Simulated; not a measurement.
# WS2: the cost of one run

Program: an electronic-structure code. Level of theory: DFT PBE+D3(BJ), scalar-relativistic, plane waves, PAW. These are calculated values, not measurements.

3 further runs of the same task are left out: 1 that didn't finish, 2 set aside as unsound or not needed.

### 1 The system as given

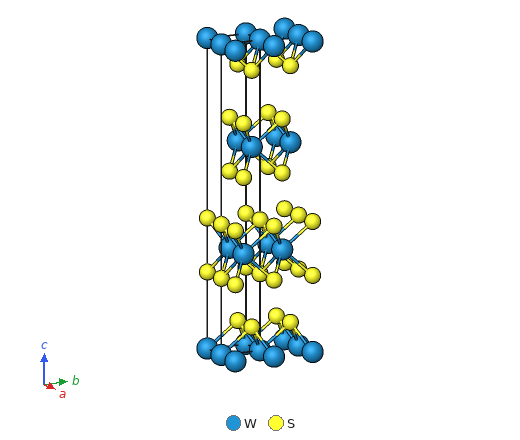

The starting structure, seen slightly off an axis (tungsten blue, sulfur yellow). 2×2×1 cells are drawn. Atoms on the faces are drawn again on the opposite ones. The cell drawn here is the conventional one.

Coordinates:

```xyz
3
Lattice="1.5786 0.9114 6.0393 -1.5786 0.9114 6.0393 0.0000 -1.8228 6.0393" Properties=species:S:1:pos:R:3 pbc="T T T"
W     0.0000    0.0000   -0.0119
S     0.0000    0.0000   13.6388
S     0.0000    0.0000   10.4935
```

This cell was relaxed beforehand with the same method: volume 17.38 Å³/atom, gap on the mesh 0.91 eV.

### 2 One layer, cut out

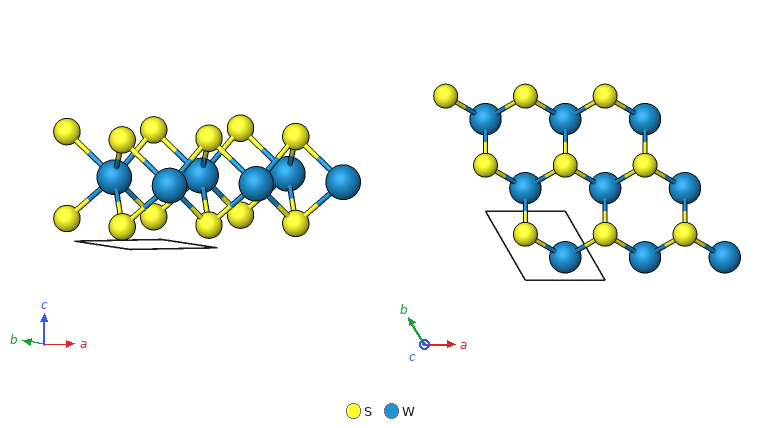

One layer of the relaxed bulk, put into vacuum, seen from the side (left, normal up) and from above (right); sulfur yellow, tungsten blue. 3×3 surface cells are drawn (two deep in side views), with atoms on the cell's edges repeated; the outline under the slab is one cell, and the vacuum is left out.

### 3 A first look at the start

The sheet is isolated along c: the input cuts the Coulomb interaction between periodic copies.

Contents of input.yaml:

```yaml
crystal:
  lattice:
    - [3.1572031385, 0.0, 0.0]
    - [-1.5786015692, 2.7342181228, 0.0]
    - [0.0, 0.0, 32.2905332489]
  atoms:
    - { symbol: S, position: [0.3333333333, 0.6666666667, 0.451297388] }
    - { symbol: W, position: [0.6666666667, 0.3333333333, 0.5000187807] }
    - { symbol: S, position: [0.3333333333, 0.6666666667, 0.548702612] }
  periodic: [true, true, false]
basis:
  ecutwfc: 420
kpoints:
  mp_grid: { grid: [6, 6, 1] }
hamiltonian:
  xc: pbe
  dispersion: d3bj
scf:
  occupations: { method: gaussian, width: 0.1 }
output:
  forces: true
  stress: true
  eigenvalues: true
```

Run with:

```bash
dft run input.yaml --threads 1 --pin off --max-ram 2560MiB --backend cpu --events-out ev --progress --plain --runs-dir out
```

**Question.** How long does this run take on 1 thread of AMD EPYC 7R43 (Zen 3), shared host, and how much memory does it need?

About 2.9 s, with a peak of 0.45 GiB.
